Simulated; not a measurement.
# The vacancy V_N in GaN (F-43m) at charge −1, part 2 of 2

One charge state (−1) of a vacancy in GaN (F-43m), run in a cell of 54 host atoms with 1 N taken out.

Plane-wave PAW DFT, r2SCAN; relaxation and single points of a defect supercell at fixed charge in a uniform background.

So far: Starting point; Relaxation, r2SCAN.

## 3. Levels and charges at this geometry

Level of this step: plane-wave PAW DFT, r2SCAN; single point of a charged defect supercell on the structure relaxed with r2SCAN; PAW set soft_1.

This run also reports how far each state near the gap is spread.

qm1.point/input.yaml

```yaml
crystal:
  checkpoint: "../qm1.relax.run"
  host: checkpoint
total_charge: -1
basis:
  ecutwfc: 500
  xc_grid: 2
hamiltonian:
  xc: r2scan
  pseudopotentials: { kind: paw, paw: { folder: soft_1 } }
kpoints:
  mp_grid: { grid: [2, 2, 2], shift: [0.5, 0.5, 0.5] }
scf:
  occupations: { method: fixed }
  max_iter: 60
output:
  forces: true
  eigenvalues: true
  charged_corrections:
    epsilon: 6.0
    static_epsilon: 10.56
    defect_position: [0.416667, 0.416667, 0.416667]
  eigenstates: { localisation: true }
  populations: true
  band_densities: [{ bands: [v1, v1] }, { bands: [c1, c1] }]
  write_density: true
  write_potential: true
  volumetric_format: npy
  elf: true
checkpoint:
  read: "../qm1.relax.run"
  write: "../qm1.point.run"
  compress: false
  write_wavefunctions: false
  write_every: 100000
```

Run with:

```console
$ dft run input.yaml --threads 4 --pin off --max-ram 15073MiB --backend cpu --events-out ev --progress --plain --runs-dir out
```

Numbers of over 12 decimals in the logs are rounded to 6 here.

Log:

```text
[...]
crystal.checkpoint: the structure is that of <dir>, a `relax` run, at its step 5: its result, under r2scan at a charge of -1 e; 53 atoms read, 0 with a starting moment; crystal.structure_sha256 for this input is
[...]
Crystal: 53 atoms, lattice volume = 642.416 Å³
Basis set: ecut = 500 eV, 16361 PW (Γ), exchange–correlation on 144×144×144 points (8 copies of the dense FFT grid, shifted against one another)
Bands: 294, of which v1, the nominal top of the filled ones, is band 241 counted from 1 (240 counted from 0)
Symmetry: 1 space group operations
[...]
k-points: 4 of 8 (time reversal used)
[...]
Stability of the state it starts from, as read at its close in the unpolarized treatment: not read negative (Ritz values of 1 − χ₀K, real part plus size of imaginary part, from 1.1 to 2.0, by its mixing steps under no symmetry)
[...]
SCF iter   1: F=—  HF=-112361.139836 eV  |F-HF|=—  |Δ(HF+E_count)|=         —  Δρ=9.36e-7  dr2=6.53e-9  dr2_τ=3.39e-10  ethr=4.29e-12  ⟨swp⟩=3.0  Hψ=2906  notcnv=0
[...]
SCF iter   2: F=-112361.139836 eV  HF=-112361.139836 eV  |F-HF|=1.51e-9  |Δ(HF+E_count)|=   2.62e-9  Δρ=6.27e-7  dr2=3.18e-9  dr2_τ=2.86e-11  ethr=1.35e-12  ⟨swp⟩=6.0  Hψ=5483  notcnv=0
SCF 1 converged in 2 iterations: F = -112361.139836 eV  dr2 = 3.18e-9
[...]
SCF converged after 2 iterations
Free energy (F): -112361.139836 eV
[...]
Internal energy: -112361.139836 eV  (E = F + TS)
E sigma→0 (E₀):  -112361.139836 eV
Fermi energy:    11.211801 eV
[...]
--- Forces (eV/Å), atoms counted from 1 ---
  atom   1  Ga     0.00188768     0.00080732     0.00111533
  atom   2  N     -0.00322696     0.00023119    -0.00134481
  [... 7 atoms left out ...]
  atom  10  N     -0.00092210    -0.00833888    -0.00772335
  [... 11 atoms left out ...]
  atom  22  N     -0.00156519     0.00343561     0.00253893
  [... 3 atoms left out ...]
  atom  26  N     -0.00511350    -0.00104823     0.00150841
  atom  27  Ga     0.01489874     0.00127025     0.00087230
  atom  28  Ga    -0.00839358     0.00267471    -0.00698942
  atom  29  N      0.00229984    -0.00483092     0.00143129
  [... 2 atoms left out ...]
  atom  32  Ga    -0.00541775    -0.00889135     0.00598161
  atom  33  N     -0.00277568     0.00269022    -0.00635993
  [... 10 atoms left out ...]
  atom  44  Ga     0.00672676     0.00100576     0.00213308
  atom  45  N     -0.00079554     0.00256606     0.00572171
  [... 8 atoms left out ...]
  max |Σ_I F_I| component: 3.41e-3 eV/Å
--- Charged-cell corrections in eV (Makov–Payne, q = -1.000 e, ε = 6.000 of the electrons, 10.560 with the ions) ---
[...]
E_corr1          = +0.401672  (monopole, q²α_M/2εL)
  F Makov-Payne    = n/a  (the rows are of the electrons' constant alone; dft place-levels tells what screens the charge)
[...]
--- Band table (eV) ---
[...]
[... further k-points left out ...]
--- Löwdin populations: 53 sites ---
  site symbol       q [e]
     0     Ga     12.1962
     1      N      5.8031
  [... 7 atoms left out ...]
     9      N      5.7911
  [... 11 atoms left out ...]
    21      N      5.7930
  [... 3 atoms left out ...]
    25      N      5.7929
    26     Ga     12.4122
    27     Ga     12.4842
    28      N      5.7903
  [... 2 atoms left out ...]
    31     Ga     12.4848
    32      N      5.7903
  [... 10 atoms left out ...]
    43     Ga     12.4820
    44      N      5.7885
  [... 8 atoms left out ...]
  spilling = 0.001684 (of n_electrons = 482.000000)
--- Band densities, each state counted as filled ---
  window                                       electrons  max residual (eV)  cut levels
  bands: [v1, v1]                               2.000000             2.6e-9           0
  bands: [c1, c1]                               2.000000             2.2e-5           0
```

The job ended after 53 s (4 threads of Arm Neoverse V2, shared host; peak memory 4.3 GiB).

States next to the filling edge at the first k-point, on the run's own zero (eigenstates.tsv). The participation number counts the atoms that a state is spread over, of 53; bands count from 0.

| spin | band | energy (eV) | occupation | participation | largest share on | share |
| --- | --- | --- | --- | --- | --- | --- |
| both | 235 | 8.088 | 2.00 | 31.3 | N53 | 0.06 |
| both | 236 | 8.091 | 2.00 | 31.2 | N53 | 0.06 |
| both | 237 | 8.163 | 2.00 | 28.4 | Ga32 | 0.06 |
| both | 238 | 8.483 | 2.00 | 30.8 | N41 | 0.05 |
| both | 239 | 8.484 | 2.00 | 30.8 | N18 | 0.05 |
| both | 240 | 11.212 | 2.00 | 33.5 | Ga27 | 0.11 |
| both | 241 | 11.871 | 0.00 | 22.1 | Ga27 | 0.14 |
| both | 242 | 11.966 | 0.00 | 10.0 | Ga44 | 0.25 |
| both | 243 | 12.006 | 0.00 | 9.9 | Ga32 | 0.19 |
| both | 244 | 13.161 | 0.00 | 49.0 | Ga52 | 0.03 |
| both | 245 | 13.183 | 0.00 | 49.1 | Ga28 | 0.03 |

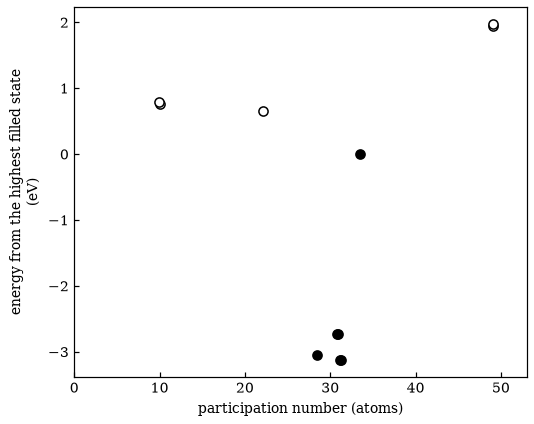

States next to the filling edge at the first k-point: energy against spread. Filled marks are occupied, open marks empty.

Under r2SCAN at the first k-point of a 2×2×2 shifted mesh, the highest filled state is spread over 34 of 53 atoms, and the lowest empty one, 0.66 eV above it, is spread over 22 of 53 atoms.

Valence electrons by atom (Löwdin), nearest atoms first, with the excess over far atoms of the same element, which can also hold differences between inequivalent host sites (the log counts sites from 0):

| atom | distance from the centre (Å) | electrons | excess |
| --- | --- | --- | --- |
| Ga27 | 1.89 | 12.412 | 0.212 |
| Ga28 | 1.91 | 12.484 | 0.284 |
| Ga32 | 1.91 | 12.485 | 0.285 |
| Ga44 | 1.91 | 12.482 | 0.282 |
| N10 | 3.21 | 5.791 | -0.012 |
| N45 | 3.22 | 5.789 | -0.015 |
| N22 | 3.22 | 5.793 | -0.010 |
| N26 | 3.22 | 5.793 | -0.010 |

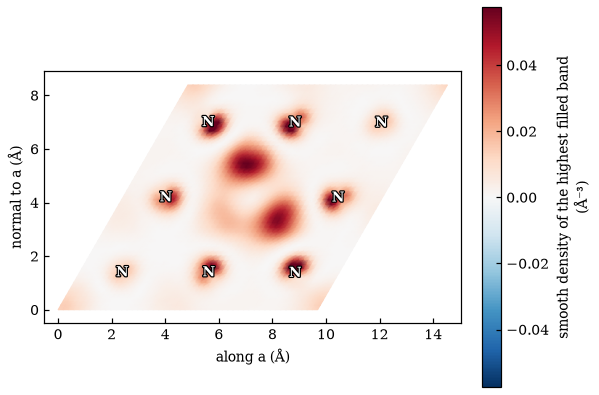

Smooth density of the highest filled band in the ac plane at fractional y = 0.417, through the centre, with atoms of N within 0.45 Å of it.

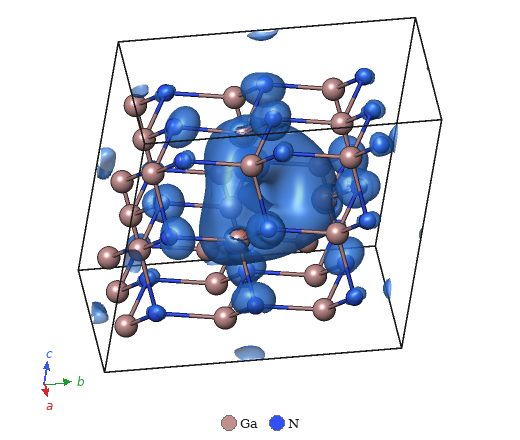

Surfaces of smooth density of the highest filled band = ±0.012 Å⁻³, which hold about 50 % of the integral of its size. The two colours are the two signs.

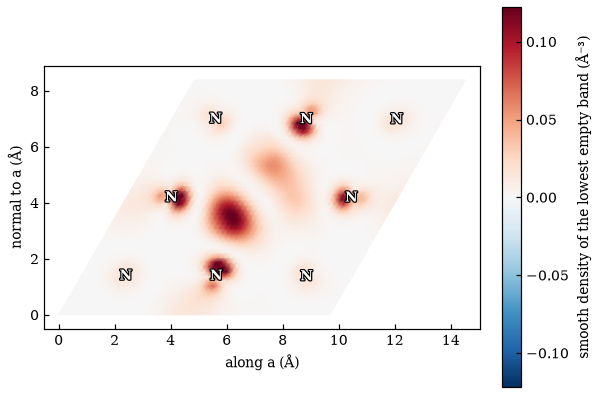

Smooth density of the lowest empty band in the ac plane at fractional y = 0.417, through the centre, with atoms of N within 0.45 Å of it.

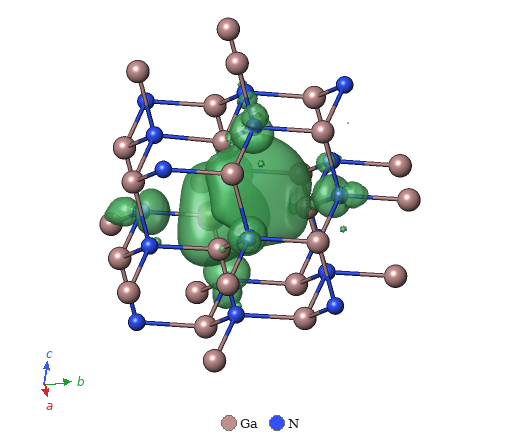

Surfaces of smooth density of the lowest empty band = ±0.017 Å⁻³, which hold about 50 % of the integral of its size. The two colours are the two signs. Atoms within 5.5 Å of the centre are drawn.

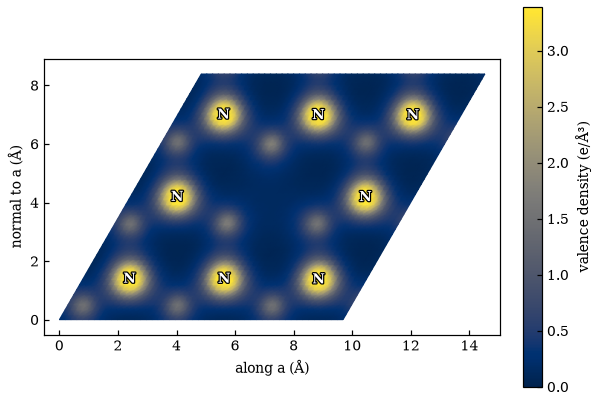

Valence density in the ac plane at fractional y = 0.417, through the centre, with atoms of N within 0.45 Å of it. It is the smooth field of the valence electrons, not physical close to the nuclei.

From the caveats of place-levels on the r2SCAN run of this state at a 2×2×2 shifted mesh, each cut to its opening words:

- charge −1: it parts from the run at its places by a charge that spreads by about 1.8 Å along one vector (1.4 Å or more is wide), by its potential at epsilon 6, taken for [...]
- charge −1: a band-filling correction moves a carrier to the host's band edge, which changes its energy by -1.258 eV

## 4. Summary of results

| Property | Result |
| --- | --- |
| charge | −1 |
| total moment | none, the run has no spin polarisation |
| energy gained in the first finished relaxation of this state as set up | 1.07 eV, from the randomly displaced start |
| largest displacement from the ideal sites | 0.09 Å |
| atoms nearest to the centre | Ga 1.89, Ga 1.91, Ga 1.91, Ga 1.91, N 3.21, N 3.22, N 3.22, N 3.22, N 3.22, N 3.23, N 3.24, N 3.24, N 3.25, N 3.25 Å |
| highest filled state at the first k-point | spread over 34 of 53 atoms |
| lowest empty state at the first k-point | 0.66 eV above it, spread over 22 of 53 atoms |

At charge −1 the cell relaxes by 1.07 eV from its start (a figure that depends in part on that start) in its first finished relaxation; after the last one (r2SCAN) atoms stand up to 0.09 Å from the ideal sites; at the first k-point the highest filled state is spread over 34 of 53 atoms and the lowest empty one lies 0.66 eV above it. place-levels (r2SCAN) holds charge −1 at 0 μB (lowest) and 2 μB (0.18 eV over the lowest), and puts (0/−1) at 1.94 eV (with band filling) (no change of the lowest state) above the valence top, with a gap of 1.87 eV. The energy fell by 1.069 eV from the randomly displaced start; against the sites as typed, Ga27 ends farthest off, by 0.09 Å, once the mean shift is taken out. Against a neutral run at the same places, place-levels reads the difference in charge as wide (1.75 Å where it is widest against the cell, wide from 1.37 Å); the carrier so read can be that of either run. Under r2SCAN at a 2×2×2 shifted mesh, the place-levels run that reads this state adds a band-filling term of -1.26 eV, which it does where it finds carriers beyond a band edge of the host. Keep in mind: r2SCAN makes the gap too small and tends to spread out bound carriers.

[Logs are printed without paths, hosts, clocks, repeated set-up lines and the standing remarks that a program may print on its own settings, such as how far it seeks lower states.]

[Hosts, paths, dates, database ids (printed as entryN), source tags and the programs' standing remarks are cut or masked in the printed files.]

[A defect's name tells the site on which it was built; relaxed atoms can leave that site.]

[For some hosts the program warned that the k-mesh of the response run may be too coarse for force constants and the static dielectric constant; such warnings are not shown here.]
